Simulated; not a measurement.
# K₃LuV₂O₈: density of states by element and shell

K₃LuV₂O₈ (space group P3̄m1, No. 164); a = 5.855 Å and c = 7.578 Å. Computed with PBE (a plane-wave cutoff of 420 eV and 3 × 3 × 4 k-points); the density of states was taken on 12 × 12 × 6 k-points. Zero is the top of the valence band.

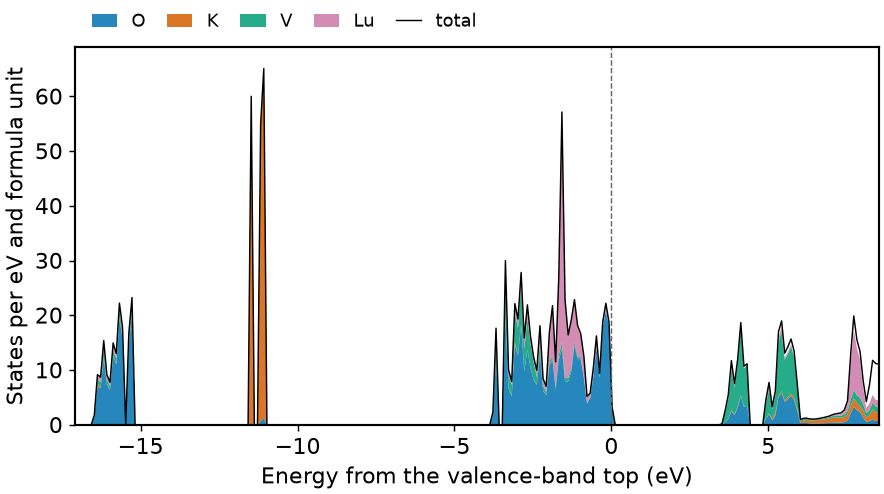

At the top of the valence band, within 1 eV of its edge, the states are mainly O 2p (86 %). A gap of 3.5 eV follows; the lowest empty states (up to 1.5 eV above the edge) are mostly V 3d (64 %) with O 2p (25 %). The tallest filled peak in the plot stands near −11.1 eV and is almost purely K 3p (98 %).

PBE puts filled localised shells such as Lu 4f too high; measured ones lie deeper as a rule. PBE as a rule gives too small a gap. Spin–orbit coupling is left out; it splits the Lu 4f level in two, over 1 eV apart. PBE also puts this level too high.

Measured cost: 100 s on 4 threads of Arm Neoverse V2, shared host (SCF, bands and DOS, PBE, spin-polarised, K3LuV2O8, 14 atoms, k-mesh 3×3×4, cutoff 420 eV, dense mesh 12×12×6).
